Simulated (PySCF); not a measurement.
# PBE0/STO-6G run of AlCl (aluminium monochloride)

Aim: the energy change on altering one bond length of AlCl (aluminium monochloride) at PBE0/STO-6G, from 2 runs. 

Program for the calculation: PySCF 2.14.0.

15 further runs of the same task are left out: 4 that didn't finish, 11 set aside as unsound or not needed.

**What is known from experiment.**

For the free AlCl molecule, ultraviolet absorption in laser-ablated gas cooled by helium puts the A¹Π(v′=0) ← X¹Σ⁺(v=0) Q branch of Al³⁵Cl, a peak of overlapping lines, at 38237.4877 ± 0.0005 cm⁻¹ [1]. Laser-induced fluorescence in a cryogenic buffer-gas beam used the same Q transitions, at a nominal wavelength of 261.5 nm [2]. A Dunham fit to the absorption data, which cover only the 0–0 and 1–1 bands, gives a minimum-to-minimum energy Tₑ of 38253.22 ± 0.02 cm⁻¹ [1]. The Q-branch peak lies about 16 cm⁻¹ below this, chiefly because the zero-point energy is smaller in the A state.

For the A state, the fit gives harmonic frequencies ωₑ of 452.54 ± 0.05 cm⁻¹ (Al³⁵Cl) and 447.19 ± 0.05 cm⁻¹ (Al³⁷Cl) [1]; anharmonicity puts the fundamentals about 11 cm⁻¹ lower. The rotational constants Bₑ are 0.24535 ± 0.00002 and 0.23958 ± 0.00002 cm⁻¹, respectively [1]. The equilibrium bond length is reported as 2.1220 Å [1], but Bₑ implies a bond about 0.002 Å longer, so the third decimal is doubtful.

For the a³Π₁ state, two experimental Tₑ values quoted from earlier work are 24593.84 and 24855.46 cm⁻¹ [1]. Their difference is close to the zero-point energy of the triplet state, so the higher value may refer to its v=0 level, counted from the ground-state minimum, rather than to its own minimum. The same two experiments give a³Π₁–a³Π₀ splittings of 65.84 and 62.36 cm⁻¹, and a³Π₂–a³Π₁ splittings of 64.16 and 64.29 cm⁻¹ [1]; the spread is thus much larger for the lower interval.

Sources

[1] "Spectroscopy on the $A^1\Pi \leftarrow X^1\Sigma^+$ Transition of Buffer-Gas Cooled AlCl" (2021, arXiv:2105.01211)
[2] "Low Duty Cycle Pulsed UV Technique for Spectroscopy of Aluminum Monochloride" (2024, arXiv:2406.03483)

The runs below aren't set against these values.

## (1) Starting point

AlCl has 2 atoms, charge 0, and is taken as a singlet. SMILES: `[Al][Cl]`. Geometry: the measured bond length.

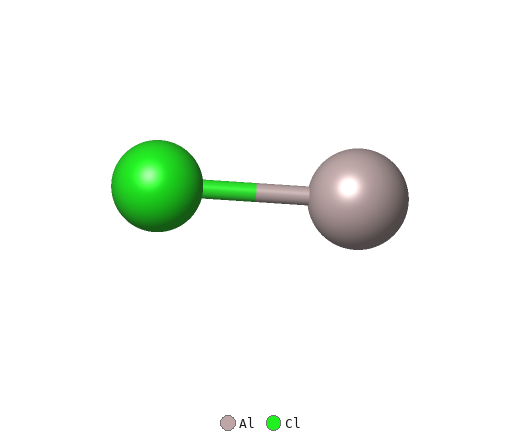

Viewed from a chosen angle; aluminium light grey, chlorine green.

## (2) A single-point energy at PBE0/STO-6G

Contents of mol.xyz:

```xyz
2

Al     0.000000     0.000000     0.000000
Cl     0.000000     0.000000     2.130113
```

Contents of input.py:

```python
from pyscf import gto, dft

mol = gto.M(
    atom='mol.xyz',
    basis='sto-6g',
    verbose=3,
    max_memory=1860,
    spin=0,
)

mf = dft.RKS(mol)
mf.xc = 'pbe0'
mf.grids.level = 5
mf.conv_tol = 1e-10
mf.kernel()
if not mf.converged:
    mf = mf.newton().run(mf.mo_coeff, mf.mo_occ)

e_final = mf.e_tot
print('E(%s) = %.9f' % ('PBE0', e_final))
```

Run with:

```sh
OMP_NUM_THREADS=1 python input.py
```

Log:

```text
converged SCF energy = -699.883160648526
E(PBE0) = -699.883160649
```

Run time: 1.6 s. Hardware: 1 thread of Arm Neoverse V2, shared host; peak memory 0.17 GiB.

## (3) The distorted shape at the same level

Contents of geometry.xyz:

```xyz
2
AlCl
Al     0.000000     0.000000    -2.556087
Cl     0.000000     0.000000     2.130113
```

Contents of calc.py:

```python
from pyscf import gto, dft

system = gto.Mole()
system.atom = 'geometry.xyz'
system.verbose = 3
system.max_memory = 1860
system.basis = 'sto-6g'
system.build()

mf = dft.UKS(system, xc='pbe0')
mf.grids.level = 5
mf.conv_tol = 1e-10
mf.kernel()
if not mf.converged:
    mf = mf.newton().run(mf.mo_coeff, mf.mo_occ)
for _ in range(3):
    mo, _, stable, _ = mf.stability(return_status=True)
    if stable:
        break
    mf.kernel(mf.make_rdm1(mo, mf.mo_occ))

e_tot = mf.e_tot
print('E = %.10f Eh' % e_tot)
```

Run with:

```sh
OMP_NUM_THREADS=1 python calc.py
```

Log:

```text
SCF not converged.
SCF energy = -688.733636343228 after 50 cycles  <S^2> = 4.1873189e-08  2S+1 = 1.0000001
converged SCF energy = -699.699505051792  <S^2> = 0.2960756  2S+1 = 1.4779386
<class 'pyscf.soscf.newton_ah.SecondOrderUKS'> wavefunction is stable in the internal stability analysis
E = -699.6995050518 Eh
```

Wall time 24 s (1 thread of Arm Neoverse V2, shared host); peak memory 0.28 GiB.

## (4) Outcome

At PBE0/STO-6G:

| quantity | value |
| --- | --- |
| first shape: total energy | -699.88316 Eh |
| first shape: dipole moment | 3.90 D |
| first shape: HOMO energy | -3.48 eV |
| first shape: LUMO energy | 4.33 eV |
| first shape: HOMO–LUMO gap | 7.82 eV |
| distorted shape: total energy | -699.69951 Eh |
| distorted shape: dipole moment | 15.04 D |
| distorted shape: HOMO energy | -0.20 eV |
| distorted shape: LUMO energy | 0.76 eV |
| distorted shape: HOMO–LUMO gap | 0.96 eV |
| distorted shape: ⟨S²⟩ | 0.296 |
| energy change with the Al1–Cl2 bond stretched from 2.130 to 4.686 Å | 4.998 eV |

What this shows: With the Al1–Cl2 bond stretched from 2.130 to 4.686 Å the energy rises by 5.00 eV (482 kJ/mol). The first shape isn't relaxed at this level, so the change isn't measured from a minimum. The minimal basis adds a large error of its own. ⟨S²⟩ (distorted shape) is 0.30 where a pure singlet has 0.00: the reference is spin-contaminated.
